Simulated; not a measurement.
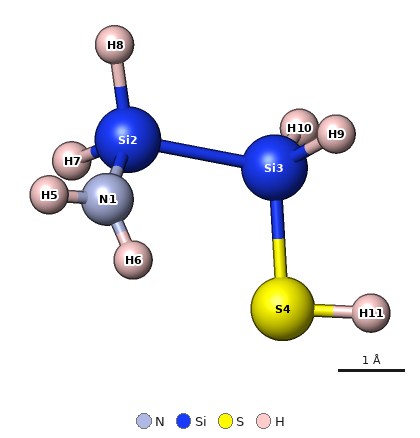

Figure 1. The structure as given in the input (ball-and-stick view, seen at a tilt; atoms are numbered from 1 in the order of the input). Bond lengths as drawn: H–N 1.01 Å, H–S 1.34 Å, H–Si 1.49 to 1.50 Å, N–Si 1.72 Å, Si–Si 2.34 Å and S–Si 2.15 Å.

## Run report: Si₂NH₇S, molecular dynamics (part 1 of 2)

Si₂NH₇S, SMILES N[SiH2][SiH2]S, computed with RKS r2SCAN-d4/def2-SVP.

The geometry comes from this level: PBE0-D4/def2-TZVP. Figures and captions count atoms from 1; the log counts them from 0 in places.

## Input file
```yaml
crystal:
  periodic: [false, false, false]
  atoms:
    - {symbol: N, position_ang: [-1.042321, 1.619908, 0.049759]}
    - {symbol: Si, position_ang: [0.311972, 0.955267, -0.775124]}
    - {symbol: Si, position_ang: [0.847345, -1.024358, 0.352434]}
    - {symbol: S, position_ang: [-1.002756, -2.122494, 0.399746]}
    - {symbol: H, position_ang: [-1.422451, 2.514601, -0.213693]}
    - {symbol: H, position_ang: [-1.762802, 1.002163, 0.388772]}
    - {symbol: H, position_ang: [0.105819, 0.636426, -2.222105]}
    - {symbol: H, position_ang: [1.444837, 1.918936, -0.713973]}
    - {symbol: H, position_ang: [1.297282, -0.763628, 1.746058]}
    - {symbol: H, position_ang: [1.914472, -1.798073, -0.339586]}
    - {symbol: H, position_ang: [-0.626099, -2.995848, 1.348411]}
basis:
  gaussian: {orbitals: def2-SVP}
hamiltonian: {xc: {name: r2SCAN}, dispersion: d4}
md: {timestep: 1 fs, n_steps: 30, ensemble: nvt_langevin, temperature: 1500, initial_velocities: maxwell_boltzmann, friction: 0.01, seed: 146}
```

Run on 4 threads of AMD EPYC, 23 GiB of memory available, shared host.

Launch command:
```bash
dft run in.yaml --threads 4 --pin off --events-out ev --progress --plain --max-ram 10444MiB
```

## The program's output
```
Functional definition: r2SCAN
  name "r2SCAN"
  cite "Furness, Kaplan, Ning, Perdew & Sun, J. Phys. Chem. Lett. 11, 8208 (2020) doi:10.1021/acs.jpclett.0c02405"
  cite "Furness, Kaplan, Ning, Perdew & Sun, J. Phys. Chem. Lett. 11, 9248 (2020) doi:10.1021/acs.jpclett.0c03077"
  parent r2scan
  parameter k0 = 0.174
  parameter k1 = 0.065
  parameter a1 = 4.9479
  exchange = r2scan_x(k0 = k0, k1 = k1, a1 = a1)
  correlation = r2scan_c
1175 factors; their error is unknown
mean field evaluation 1: about -28177.3438 eV, gradient 5.4e1 eV
mean field evaluation 2: about -28157.2162 eV, gradient 9.9e1 eV
mean field evaluation 4: about -28183.3769 eV, gradient 3.2e0 eV
mean field evaluation 8: about -28183.4082 eV, gradient 7.4e-2 eV
mean field evaluation 16: about -28183.3148 eV, gradient 5.8e-5 eV
mean field -28183.31483196 eV, -1035.7177167376 hartree, gradient 5.8e-5 eV, S^2 0.000000; 0 other end points of the search recorded, 0 dependent functions left out
the calculation of the forces begins
reference -28183.31484287 eV, -1035.7177171384 hartree; 29, 29 occupied and 74, 74 virtual orbitals, 1175 factors
md step     0: t =     0.00 fs  T =  1363.6 K  F+E_penalty+E_count = -28183.38166428 eV  E_kin = 1.938900 eV  (27 SCF iters)
these checks for a lower state are left out or cut short: starts, cluster_reference, orbital_swaps, neighbouring_geometries, increment
1175 factors; their error is unknown
mean field -28183.02373098 eV, -1035.7070189741 hartree, gradient 2.2e-5 eV, S^2 0.000000; 0 other end points of the search recorded, 0 dependent functions left out
the calculation of the forces begins
reference -28183.02374188 eV, -1035.7070193747 hartree; 29, 29 occupied and 74, 74 virtual orbitals, 1175 factors
md step     1: t =     1.00 fs  T =  1158.3 K  F+E_penalty+E_count = -28183.09072003 eV  E_kin = 1.646977 eV  (29 SCF iters, 3 dispersion substeps)
[... from here on the SCF iterations and repeated set-up lines of each step are left out, up to the last step ...]
md step     2: t =     2.00 fs  T =   853.2 K  F+E_penalty+E_count = -28182.64208611 eV  E_kin = 1.213172 eV  (29 SCF iters, 3 dispersion substeps)
md step     3: t =     3.00 fs  T =   719.2 K  F+E_penalty+E_count = -28182.51069697 eV  E_kin = 1.022651 eV  (28 SCF iters, 3 dispersion substeps)
md step     4: t =     4.00 fs  T =   753.7 K  F+E_penalty+E_count = -28182.60917141 eV  E_kin = 1.071722 eV  (28 SCF iters, 3 dispersion substeps)
md step     5: t =     5.00 fs  T =   916.3 K  F+E_penalty+E_count = -28182.72317404 eV  E_kin = 1.302848 eV  (29 SCF iters, 3 dispersion substeps)
md step     6: t =     6.00 fs  T =   860.5 K  F+E_penalty+E_count = -28182.64703849 eV  E_kin = 1.223471 eV  (29 SCF iters, 3 dispersion substeps)
md step     7: t =     7.00 fs  T =   620.1 K  F+E_penalty+E_count = -28182.28352580 eV  E_kin = 0.881627 eV  (28 SCF iters, 3 dispersion substeps)
md step     8: t =     8.00 fs  T =   661.1 K  F+E_penalty+E_count = -28182.29008666 eV  E_kin = 0.940054 eV  (28 SCF iters, 3 dispersion substeps)
md step     9: t =     9.00 fs  T =   817.1 K  F+E_penalty+E_count = -28182.61688114 eV  E_kin = 1.161741 eV  (29 SCF iters, 3 dispersion substeps)
md step    10: t =    10.00 fs  T =   803.2 K  F+E_penalty+E_count = -28182.48549650 eV  E_kin = 1.142035 eV  (30 SCF iters, 3 dispersion substeps)
md step    11: t =    11.00 fs  T =   543.4 K  F+E_penalty+E_count = -28182.05329875 eV  E_kin = 0.772699 eV  (29 SCF iters, 3 dispersion substeps)
md step    12: t =    12.00 fs  T =   629.1 K  F+E_penalty+E_count = -28182.11098820 eV  E_kin = 0.894555 eV  (30 SCF iters, 3 dispersion substeps)
md step    13: t =    13.00 fs  T =   851.2 K  F+E_penalty+E_count = -28182.47406235 eV  E_kin = 1.210332 eV  (29 SCF iters, 3 dispersion substeps)
md step    14: t =    14.00 fs  T =  1035.6 K  F+E_penalty+E_count = -28182.66992816 eV  E_kin = 1.472425 eV  (29 SCF iters, 3 dispersion substeps)
md step    15: t =    15.00 fs  T =   991.9 K  F+E_penalty+E_count = -28182.58122531 eV  E_kin = 1.410408 eV  (30 SCF iters, 3 dispersion substeps)
md step    16: t =    16.00 fs  T =   801.9 K  F+E_penalty+E_count = -28182.12810065 eV  E_kin = 1.140183 eV  (30 SCF iters, 3 dispersion substeps)
md step    17: t =    17.00 fs  T =   757.4 K  F+E_penalty+E_count = -28182.17479802 eV  E_kin = 1.076903 eV  (29 SCF iters, 3 dispersion substeps)
md step    18: t =    18.00 fs  T =  1148.4 K  F+E_penalty+E_count = -28182.76659351 eV  E_kin = 1.632818 eV  (29 SCF iters, 3 dispersion substeps)
md step    19: t =    19.00 fs  T =  1115.0 K  F+E_penalty+E_count = -28182.85245305 eV  E_kin = 1.585308 eV  (28 SCF iters, 3 dispersion substeps)
md step    20: t =    20.00 fs  T =   878.3 K  F+E_penalty+E_count = -28182.47900619 eV  E_kin = 1.248780 eV  (29 SCF iters, 3 dispersion substeps)
md step    21: t =    21.00 fs  T =   663.4 K  F+E_penalty+E_count = -28182.15872144 eV  E_kin = 0.943264 eV  (30 SCF iters, 3 dispersion substeps)
md step    22: t =    22.00 fs  T =   705.3 K  F+E_penalty+E_count = -28182.30222047 eV  E_kin = 1.002889 eV  (29 SCF iters, 3 dispersion substeps)
md step    23: t =    23.00 fs  T =   964.2 K  F+E_penalty+E_count = -28182.57160642 eV  E_kin = 1.370929 eV  (30 SCF iters, 3 dispersion substeps)
md step    24: t =    24.00 fs  T =  1007.4 K  F+E_penalty+E_count = -28182.63726016 eV  E_kin = 1.432315 eV  (31 SCF iters, 3 dispersion substeps)
md step    25: t =    25.00 fs  T =   842.2 K  F+E_penalty+E_count = -28182.42142343 eV  E_kin = 1.197440 eV  (31 SCF iters, 3 dispersion substeps)
md step    26: t =    26.00 fs  T =   726.6 K  F+E_penalty+E_count = -28182.04297087 eV  E_kin = 1.033084 eV  (31 SCF iters, 3 dispersion substeps)
md step    27: t =    27.00 fs  T =   819.7 K  F+E_penalty+E_count = -28182.21332863 eV  E_kin = 1.165548 eV  (31 SCF iters, 3 dispersion substeps)
md step    28: t =    28.00 fs  T =   956.5 K  F+E_penalty+E_count = -28182.55109603 eV  E_kin = 1.360065 eV  (29 SCF iters, 3 dispersion substeps)
md step    29: t =    29.00 fs  T =   847.2 K  F+E_penalty+E_count = -28182.35061849 eV  E_kin = 1.204624 eV  (30 SCF iters, 3 dispersion substeps)
these checks for a lower state are left out or cut short: starts, cluster_reference, orbital_swaps, neighbouring_geometries, increment
1175 factors; their error is unknown
mean field -28181.88994720 eV, -1035.6653531885 hartree, gradient 7.0e-6 eV, S^2 0.000000; 0 other end points of the search recorded, 0 dependent functions left out
the calculation of the forces begins
reference -28181.88995822 eV, -1035.6653535936 hartree; 29, 29 occupied and 74, 74 virtual orbitals, 1175 factors
1175 factors; their error is unknown
mean field evaluation 256: about -28181.9844 eV, gradient 7.2e-1 eV
mean field -28181.88994720 eV, -1035.6653531885 hartree, gradient 1.1e-5 eV, S^2 0.000000; 1 other end points of the search recorded, 0 dependent functions left out
the calculation of the forces begins
reference -28181.88995822 eV, -1035.6653535936 hartree; 29, 29 occupied and 74, 74 virtual orbitals, 1175 factors
md step    30: t =    30.00 fs  T =   545.9 K  F+E_penalty+E_count = -28181.95518999 eV  E_kin = 0.776186 eV  (30 SCF iters, 3 dispersion substeps)
```

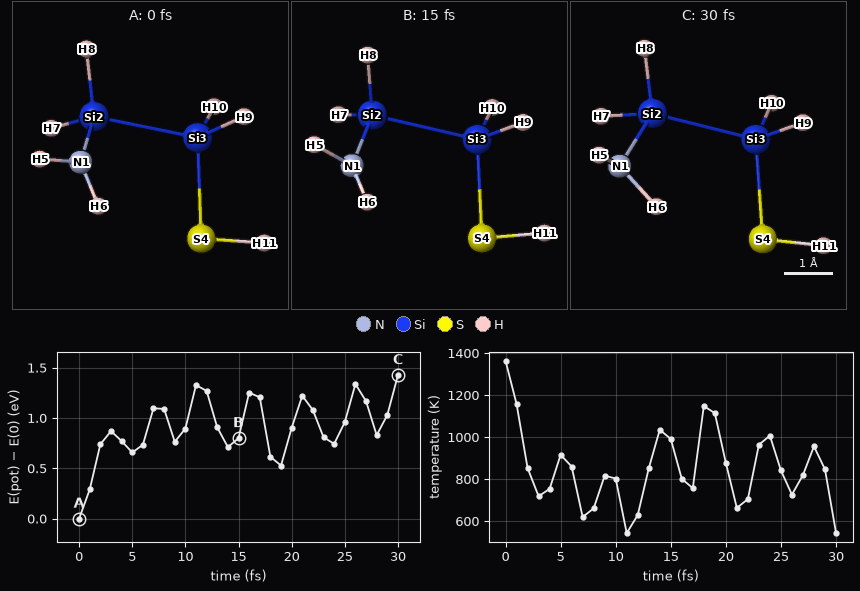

Figure 2. Frames of the molecular dynamics (ball-and-stick, seen at a tilt) above the curves, on which the letters mark them. The trajectory kept here has 31 frames over 30 fs. The temperature starts at 1364 K, ranges from 543 to 1364 K and averages 861 K over the second half. The potential energy ends 1.426 eV above its first value. After an unweighted best fit of the last frame on the first, the root-mean-square displacement is 0.21 Å, and N1 has moved furthest (0.39 Å).

```
Total energy: -28181.95520101 eV, -1035.6677512219 hartree
Atom 0 at    -1.226589     1.772222    -0.289810 Å, force     1.448027   -11.093704     0.664368 eV/Å
Atom 1 at     0.320361     0.966184    -0.842449 Å, force    -2.642354     0.226906    -1.915758 eV/Å
Atom 2 at     0.919936    -1.114364     0.243637 Å, force    -0.645051     0.971211    -0.989183 eV/Å
Atom 3 at    -0.886813    -2.143058     0.678544 Å, force    -0.972182    -0.234684    -0.619704 eV/Å
Atom 4 at    -1.360986     2.660241    -0.120133 Å, force    -0.904092     6.094617     1.711546 eV/Å
Atom 5 at    -1.669837     0.977005     0.429348 Å, force     0.979779     3.471445    -2.204214 eV/Å
Atom 6 at     0.074252     0.702542    -2.428042 Å, force     0.356896    -0.189396     1.519395 eV/Å
Atom 7 at     1.401811     1.909781    -0.956621 Å, force     1.041889     0.653054     0.349424 eV/Å
Atom 8 at     1.451228    -0.872976     1.523215 Å, force     0.833205     0.540093     1.727156 eV/Å
Atom 9 at     1.991068    -1.821404    -0.462773 Å, force     0.194762    -0.365558    -0.552517 eV/Å
Atom 10 at    -0.543559    -2.711687     1.838854 Å, force     0.309121    -0.073985     0.309487 eV/Å
Dipole moment:     0.162156    -0.003737     0.478121 e Å
```

## Trajectory as extended XYZ (Å, eV, eV/Å), 31 frames, from step=0 to step=30
```
11
Properties=species:S:1:pos:R:3:forces:R:3 step=0 time_fs=0.0 energy=-28183.38166 temperature=1363.6
N    -1.0423    1.6199    0.0498    0.1387  -0.0019   0.2126
Si    0.3120    0.9553   -0.7751    0.1307  -0.0771  -0.0912
Si    0.8473   -1.0244    0.3524    0.0609   0.0837  -0.0606
S    -1.0028   -2.1225    0.3997   -0.3050   0.0585  -0.1676
H    -1.4225    2.5146   -0.2137   -0.1589   0.3335  -0.0924
H    -1.7628    1.0022    0.3888   -0.2814  -0.2261   0.1203
H     0.1058    0.6364   -2.2221    0.0270  -0.0687  -0.1651
H     1.4448    1.9189   -0.7140    0.1307   0.0692  -0.0061
H     1.2973   -0.7636    1.7461    0.0651   0.0434   0.1381
H     1.9145   -1.7981   -0.3396    0.1330  -0.0561  -0.0568
H    -0.6261   -2.9958    1.3484    0.0591  -0.1583   0.1687
11
Properties=species:S:1:pos:R:3:forces:R:3 step=1 time_fs=1.0 energy=-28183.09072 temperature=1158.3
N    -1.0400    1.6232    0.0345   -1.1164  -4.3977   2.2982
Si    0.3061    0.9616   -0.7788    0.1620  -0.8117   0.3766
Si    0.8478   -1.0315    0.3485   -0.5023   0.7431   0.1654
S    -1.0000   -2.1223    0.4088   -0.2863  -0.1336   0.0591
H    -1.3447    2.4821   -0.2419   -1.4655   3.1417  -0.8135
H    -1.8199    0.9898    0.4614    1.9392   1.6629  -1.1940
H     0.1325    0.6211   -2.2014   -0.0416  -0.0683  -0.5815
H     1.4172    1.9049   -0.6632    0.5348   0.4135  -0.0793
H     1.3208   -0.7549    1.7268    0.0530   0.0306   0.2447
H     1.8750   -1.7852   -0.3300    0.7670  -0.5408  -0.4789
H    -0.6075   -2.9780    1.3790   -0.0439  -0.0398   0.0032
11
Properties=species:S:1:pos:R:3:forces:R:3 step=2 time_fs=2.0 energy=-28182.64209 temperature=853.2
N    -1.0369    1.6241    0.0204   -2.0035  -6.1338   3.5381
Si    0.3013    0.9678   -0.7826    0.3166  -1.3913   0.7823
Si    0.8480   -1.0375    0.3446   -0.9945   1.3366   0.4086
S    -0.9978   -2.1223    0.4174   -0.2435  -0.3264   0.3104
H    -1.2847    2.4735   -0.2758   -1.9461   4.4640  -1.1639
H    -1.8620    0.9951    0.5208    2.9188   2.3699  -1.9972
H     0.1486    0.6010   -2.1810   -0.0633  -0.0614  -0.9734
H     1.3918    1.9029   -0.6073    0.8041   0.6168  -0.1667
H     1.3436   -0.7428    1.7087    0.0365   0.0089   0.3168
H     1.8430   -1.7783   -0.3243    1.3294  -0.9801  -0.8637
H    -0.5890   -2.9651    1.4066   -0.1545   0.0968  -0.1912
11
Properties=species:S:1:pos:R:3:forces:R:3 step=3 time_fs=3.0 energy=-28182.51070 temperature=719.2
N    -1.0336    1.6206    0.0090   -3.1339  -4.1674   3.3150
Si    0.2966    0.9743   -0.7865    0.6659  -1.7803   1.0693
Si    0.8487   -1.0422    0.3410   -1.2229   1.7380   0.5597
S    -0.9957   -2.1212    0.4258   -0.2289  -0.4215   0.4577
H    -1.2392    2.5027   -0.3160   -1.4686   2.6919  -0.4524
H    -1.8747    1.0194    0.5577    3.1371   2.4518  -2.3505
H     0.1552    0.5795   -2.1644   -0.0517  -0.0430  -1.2722
H     1.3716    1.9118   -0.5537    0.8838   0.6459  -0.2794
H     1.3666   -0.7322    1.6949    0.0074  -0.0263   0.3195
H     1.8216   -1.7800   -0.3279    1.6364  -1.2331  -1.0815
H    -0.5712   -2.9512    1.4262   -0.2245   0.1439  -0.2852
11
Properties=species:S:1:pos:R:3:forces:R:3 step=4 time_fs=4.0 energy=-28182.60917 temperature=753.7
N    -1.0331    1.6134   -0.0002   -3.7138  -0.9279   2.3084
Si    0.2926    0.9809   -0.7901    1.1239  -2.0092   1.0836
Si    0.8500   -1.0452    0.3378   -1.0428   1.7965   0.4974
S    -0.9930   -2.1191    0.4347   -0.2527  -0.4349   0.5011
H    -1.2042    2.5524   -0.3557   -0.9204   0.0042   0.6167
H    -1.8580    1.0655    0.5714    2.7988   2.1143  -2.2941
H     0.1567    0.5555   -2.1618   -0.0070   0.0558  -1.2463
H     1.3635    1.9242   -0.5043    0.7620   0.5099  -0.4276
H     1.3877   -0.7274    1.6870   -0.0296  -0.0629   0.2616
H     1.8149   -1.7959   -0.3396    1.5317  -1.1630  -1.0152
H    -0.5547   -2.9368    1.4391   -0.2501   0.1173  -0.2856
11
Properties=species:S:1:pos:R:3:forces:R:3 step=5 time_fs=5.0 energy=-28182.72317 temperature=916.3
N    -1.0361    1.6052   -0.0087   -3.1268   1.9704   0.9081
Si    0.2894    0.9878   -0.7923    1.5764  -2.1562   0.8688
Si    0.8513   -1.0480    0.3341   -0.5707   1.6818   0.4078
S    -0.9894   -2.1167    0.4439   -0.3232  -0.3811   0.4423
H    -1.1787    2.6017   -0.3885   -0.6322  -1.9115   1.3732
H    -1.8169    1.1326    0.5637    1.6442   1.2590  -1.5832
H     0.1609    0.5333   -2.1734    0.0503   0.2434  -0.9205
H     1.3615    1.9389   -0.4542    0.5508   0.2946  -0.5984
H     1.4064   -0.7191    1.6888   -0.1142  -0.1366   0.0495
H     1.8204   -1.8193   -0.3567    1.1771  -0.8790  -0.7573
H    -0.5389   -2.9192    1.4478   -0.2316   0.0152  -0.1903
11
Properties=species:S:1:pos:R:3:forces:R:3 step=6 time_fs=6.0 energy=-28182.64704 temperature=860.5
N    -1.0416    1.5987   -0.0166   -0.6353   4.6659  -1.5312
Si    0.2869    0.9947   -0.7931    1.9358  -2.2607   0.6011
Si    0.8522   -1.0510    0.3294    0.0232   1.5155   0.3653
S    -0.9858   -2.1140    0.4529   -0.3998  -0.3145   0.3400
H    -1.1585    2.6384   -0.4083   -0.5196  -2.9035   1.7320
H    -1.7598    1.2125    0.5362   -1.1348  -0.3902   0.4993
H     0.1716    0.5128   -2.1915    0.0852   0.4582  -0.4935
H     1.3589    1.9566   -0.4104    0.3517   0.0866  -0.7550
H     1.4201   -0.7121    1.7012   -0.2303  -0.2358  -0.2776
H     1.8366   -1.8405   -0.3797    0.7242  -0.5098  -0.4191
H    -0.5217   -2.8958    1.4576   -0.2004  -0.1116  -0.0612
11
Properties=species:S:1:pos:R:3:forces:R:3 step=7 time_fs=7.0 energy=-28182.28353 temperature=620.1
N    -1.0478    1.5962   -0.0257    3.0956   6.7402  -4.7606
Si    0.2851    1.0013   -0.7939    2.1585  -2.3552   0.3391
Si    0.8539   -1.0533    0.3242    0.5426   1.3142   0.2467
S    -0.9824   -2.1122    0.4616   -0.4048  -0.3229   0.3239
H    -1.1486    2.6504   -0.4098   -0.4444  -3.0911   1.7209
H    -1.7152    1.2882    0.5095   -5.0171  -2.2677   3.7013
H     0.1832    0.4915   -2.2117    0.0981   0.6610  -0.0748
H     1.3525    1.9784   -0.3809    0.2097  -0.0796  -0.8740
H     1.4215   -0.7080    1.7137   -0.2863  -0.3139  -0.5251
H     1.8594   -1.8590   -0.4082    0.2635  -0.1334  -0.0634
H    -0.5015   -2.8724    1.4731   -0.2156  -0.1515  -0.0340
11
Properties=species:S:1:pos:R:3:forces:R:3 step=8 time_fs=8.0 energy=-28182.29009 temperature=661.1
N    -1.0528    1.5992   -0.0390    3.0433   6.0664  -4.7584
Si    0.2837    1.0073   -0.7955    2.3464  -2.4977   0.0616
Si    0.8561   -1.0556    0.3182    0.9200   1.1384   0.0773
S    -0.9786   -2.1113    0.4702   -0.3764  -0.3898   0.3837
H    -1.1446    2.6320   -0.3977   -0.4099  -2.4246   1.3777
H    -1.7188    1.3374    0.5171   -5.1012  -2.2270   4.0308
H     0.1976    0.4747   -2.2334    0.0940   0.8230   0.2820
H     1.3411    2.0014   -0.3638    0.1471  -0.1903  -0.9473
H     1.4138   -0.7070    1.7202   -0.2795  -0.3563  -0.6509
H     1.8814   -1.8799   -0.4338   -0.1138   0.1834   0.2325
H    -0.4787   -2.8500    1.4926   -0.2701  -0.1255  -0.0891
11
Properties=species:S:1:pos:R:3:forces:R:3 step=9 time_fs=9.0 energy=-28182.61688 temperature=817.1
N    -1.0566    1.6063   -0.0562   -0.7006   2.9778  -1.0984
Si    0.2834    1.0114   -0.7989    2.4670  -2.6258  -0.1287
Si    0.8574   -1.0583    0.3115    1.1730   0.9922  -0.1170
S    -0.9751   -2.1107    0.4783   -0.3252  -0.5169   0.5261
H    -1.1420    2.5896   -0.3749   -0.4787  -0.5780   0.6675
H    -1.7673    1.3639    0.5626   -1.3795  -0.9438   1.0713
H     0.2141    0.4619   -2.2510    0.0770   0.9225   0.5056
H     1.3251    2.0248   -0.3575    0.1487  -0.2605  -0.9830
H     1.4039   -0.7127    1.7164   -0.2304  -0.3519  -0.6409
H     1.8999   -1.9014   -0.4517   -0.3890   0.4181   0.4311
H    -0.4571   -2.8327    1.5140   -0.3623  -0.0337  -0.2336
```

The run behind this (11 atoms in its input) took 44 s of wall time on 4 threads of AMD EPYC 7B13. The machine was shared, so the time is rough. The program was a development build.
